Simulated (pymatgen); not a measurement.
# Replacing S by O in Nb₂BS: what the powder lines tell

Nb₂BS (space group P6₃/mmc, No. 194); a = 3.373 Å and c = 11.698 Å (computed by DFT). Kinematic patterns for neutrons of 1.494 Å, with 50 % of the S atoms replaced at random by O. Each pattern is scaled to its strongest line.

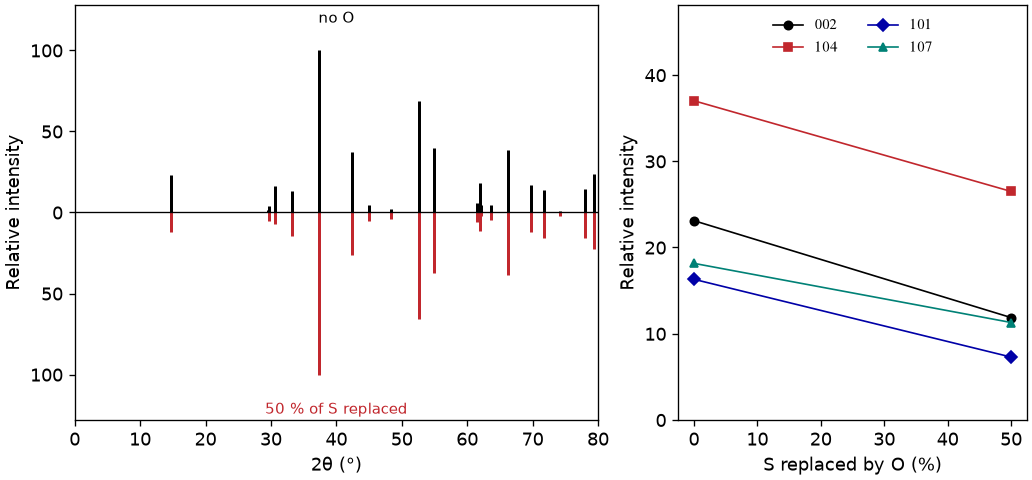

(002) at 14.68° changes most, from 23 % of the strongest line to 12 %. For neutrons S has a scattering length of 2.8 fm and O one of 5.8 fm, so the site's average goes to 4.3 fm. The cell was kept fixed, so the lines stay where they are; in a real solid solution the lattice constants would change too and shift them. Whether Nb₂BS takes this structure at room conditions isn't tested here.

Measured cost of the runs behind these results (pymatgen, neutron powder pattern, Nb2BS): 2 runs, 1.3 s each, on 1 thread of Arm Neoverse V2, shared host.
